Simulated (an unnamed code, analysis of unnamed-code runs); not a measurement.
# TlF3 (Pnma), nudged elastic band: V_F hop (2.6 Å) (q = 0), part 2 of 5

Aim: the barrier of one jump in TlF3 (Pnma) at charge 0: V_F hop (2.6 Å). The model is a cell of 64 host atoms with 1 F taken out; F is the atom that moves.

unnamed code; plane-wave PAW DFT, PBEsol; nudged elastic band between two relaxed defect structures.

So far: The starting structure; Relaxation of the start point, charge 0.

**3. Relaxation of the end point, charge 0**

Level of this step: plane-wave PAW DFT, PBEsol; relaxation of all atoms of a defect supercell (unnamed code).

The end point is relaxed in the same cell and settings, so that the two energies compare.

The input, q0_M1.end/input.yaml:

```yaml
crystal:
  lattice:
    - [-5.86865202, 7.07798335, 4.89000727]
    - [5.86865202, -7.07798335, 4.89000727]
    - [5.86865202, 7.07798335, -4.89000727]
  atoms:
    - { symbol: Tl, position: [0.35526517, 0.29462098, 0.68935581] }
    - { symbol: Tl, position: [0.35526517, 0.79462098, 0.18935581] }
[... 10 atom lines left out ...]
    - { symbol: Tl, position: [0.14473483, 0.20537902, 0.31064419] }
[... 3 atom lines left out ...]
    - { symbol: F, position: [0.38423689, 0.24905045, 0.29663213] }
[... 3 atom lines left out ...]
    - { symbol: F, position: [0.295409, 0.410575, 0.54842] }
[... 3 atom lines left out ...]
    - { symbol: F, position: [0.11576311, 0.41239524, 0.36481356] }
[... 9 atom lines left out ...]
    - { symbol: F, position: [0.94235664, 0.08598591, 0.39362926] }
[... 2 atom lines left out ...]
    - { symbol: F, position: [0.44235664, 0.54872738, 0.85637074] }
[... 3 atom lines left out ...]
    - { symbol: F, position: [0.05764336, 0.95127262, 0.14362926] }
[... 3 atom lines left out ...]
    - { symbol: F, position: [0.05764336, 0.91401409, 0.60637074] }
    - { symbol: F, position: [0.55764336, 0.41401409, 0.60637074] }
[... 5 atom lines left out ...]
    - { symbol: F, position: [0.38423689, 0.08760476, 0.63518644] }
[... 6 atom lines left out ...]
    - { symbol: F, position: [0.11576311, 0.25094955, 0.70336787] }
[... 2 atom lines left out ...]
    - { symbol: F, position: [0.61576311, 0.75094955, 0.70336787] }
basis:
  ecutwfc: 420
  xc_grid: 2
hamiltonian:
  xc: pbesol
kpoints:
  mp_grid: { grid: [1, 1, 1] }
magnetization:
  spin_polarized: true
  initial_magnetization: 1
  spin_locking: { lock_magnetization: hard }
scf:
  occupations: { method: fixed }
  max_iter: 80
output:
  forces: true
relax:
  f_tol: 0.015
  max_steps: 70
  random_displacement: { amplitude: 0.03, seed: 9109 }
```

Run with:

```console
> dft run input.yaml --threads 8 --pin off --max-ram 14131MiB --backend cpu --events-out ev --progress --plain --runs-dir out
```

Numbers of over 12 decimals in the logs are rounded to 6 here.

Log:

```text
[...]
Crystal: 63 atoms, lattice volume = 812.489 Å³
Basis set: ecut = 420 eV, 15917 PW (Γ), exchange–correlation on 144×144×144 points (8 copies of the dense FFT grid, shifted against one another)
Bands: 332, of which v1, the nominal top of the filled ones, is band 269 counted from 1 (268 counted from 0)
Symmetry: 1 space group operations
k-points: 1
[...]
Starting moments: Σ|m| = 1 μB on 63 of 63 sites
[...]
SCF iter   1: F=—  HF=-218378.581103 eV  |F-HF|=—  |Δ(HF+E_count)|=         —  Δρ=7.37e-2 (↑7.19e-2 ↓7.37e-2)  dr2=1.44e2  dr2_m=2.60e-1  M=1.000 μB ∫|m|=1.073 μB  β_m=0.30  ethr=3.10e-3  ⟨swp⟩=5.0  Hψ=1958  notcnv=0  defer=122
[...]
--- Relaxed structure (6 steps of the walk, 6 accepted, 0 SCFs on fresh bases) ---
  F+E_penalty+E_count = -218332.62432507 eV   max|allowed force component| = 1.027e-2 eV/Å
  atoms:
    - { symbol: Tl, position: [0.369927, 0.321146, 0.705470] }
    - { symbol: Tl, position: [0.357982, 0.795271, 0.191040] }
[...]
- { symbol: Tl, position: [0.149948, 0.218964, 0.302139] }
[...]
- { symbol: F, position: [0.381601, 0.246218, 0.294966] }
[...]
- { symbol: F, position: [0.296209, 0.395762, 0.544469] }
[...]
- { symbol: F, position: [0.115857, 0.420369, 0.375020] }
[...]
- { symbol: F, position: [0.966991, 0.089688, 0.400088] }
[...]
- { symbol: F, position: [0.442151, 0.564403, 0.874081] }
    [... 8 atoms left out ...]
    - { symbol: F, position: [0.564377, 0.423575, 0.610784] }
    [... 5 atoms left out ...]
    - { symbol: F, position: [0.340594, 0.087902, 0.573792] }
    [... 6 atoms left out ...]
    - { symbol: F, position: [0.120203, 0.251113, 0.704056] }
    [... 3 atoms left out ...]
[key lines of the parts left out:]
SCF converged after 7 iterations
Magnetization: 1.0000 μB (269.0000 up, 268.0000 down)
Free energy (F): -218332.624325 eV
Fermi energy:    5.455663 (↑ 5.455663, ↓ 4.209477) eV
```

Run time: 36 s. Hardware: 8 threads of Arm Neoverse V2, shared host; peak memory 1.6 GiB.

The steps of the relaxation:

```csv
step,energy less that of the first step (eV),largest force component (eV/Å)
1,0.0000,1.0510
2,-0.7383,0.4861
3,-0.9352,0.1851
4,-0.9858,0.0467
5,-0.9927,0.0119
6,-0.9930,0.0103
```

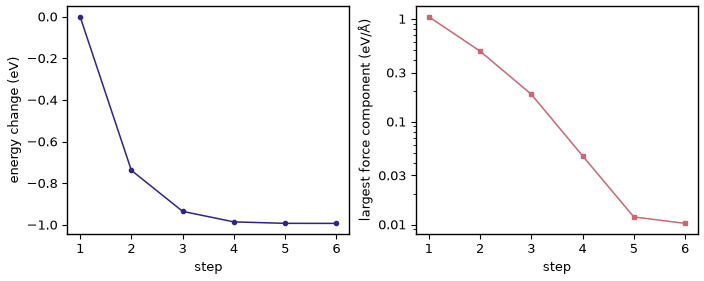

Energy and largest force along the relaxation.

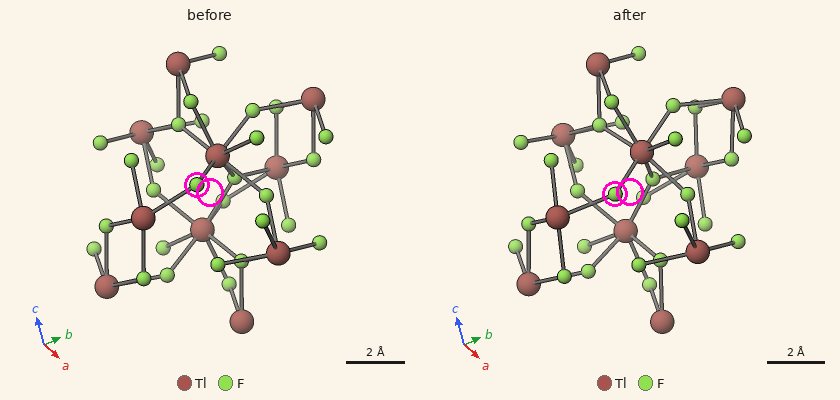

Before and after: the atoms that start within 5 Å of the centre. F53, which moves most, is ringed if it is among them. A ring with no atom in it marks the middle of the ideal hop.

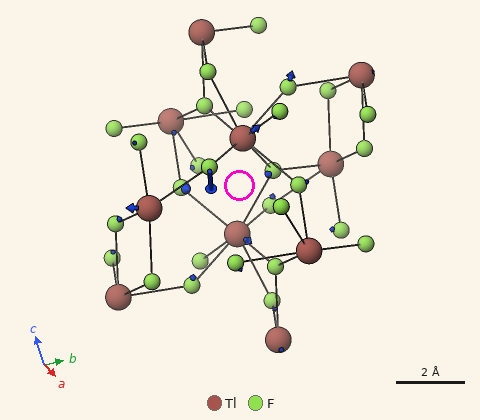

Displacements in the relaxation from the typed sites near the centre, exaggerated, the mean shift taken out; the longest in the cell stands for 0.76 Å. A ring marks the middle of the ideal hop wherever no atom is near it.

The atoms that moved most (Å, from the sites as typed, ahead of the random displacement, the mean shift of all atoms taken out):

```csv
atom,dx,dy,dz,length
F53,-0.102,-0.748,0.092,0.761
F40,0.063,0.012,-0.234,0.243
Tl10,-0.078,0.038,-0.221,0.238
F35,-0.084,0.191,0.110,0.236
Tl1,0.165,0.027,0.126,0.210
F33,-0.071,-0.147,0.114,0.200
F38,0.198,0.010,-0.007,0.198
Tl13,0.000,-0.122,0.137,0.184
```

Neighbours of F21 at the end:

```csv
atom,distance (Å)
Tl13,2.229
Tl1,2.329
Tl6,2.466
F47,2.649
F25,2.659
F34,2.740
F60,2.756
F35,2.770
```

This step gave:

```
free energy                                                                                       : -218332.6243 eV
total moment                                                                                      : 1 μB
integral of the absolute spin density                                                             : 1.062 μB
spin contamination                                                                                : 1.25e-4
largest move from the ideal geometry of this structure, a common shift of the far atoms taken out : 0.7730 Å
```

The relaxation gained 0.993 eV and ended with a largest force component of 0.010 eV/Å. The end lies within 1 meV of the start.

(Part 2 of 5 ends here.)

[Logs are printed without paths, hosts, clocks, repeated set-up lines and the standing remarks that a program may print on its own settings, such as how far it seeks lower states.]

[Hosts, paths, dates, database ids (printed as entryN), source tags and the programs' standing remarks are cut or masked in the printed files.]
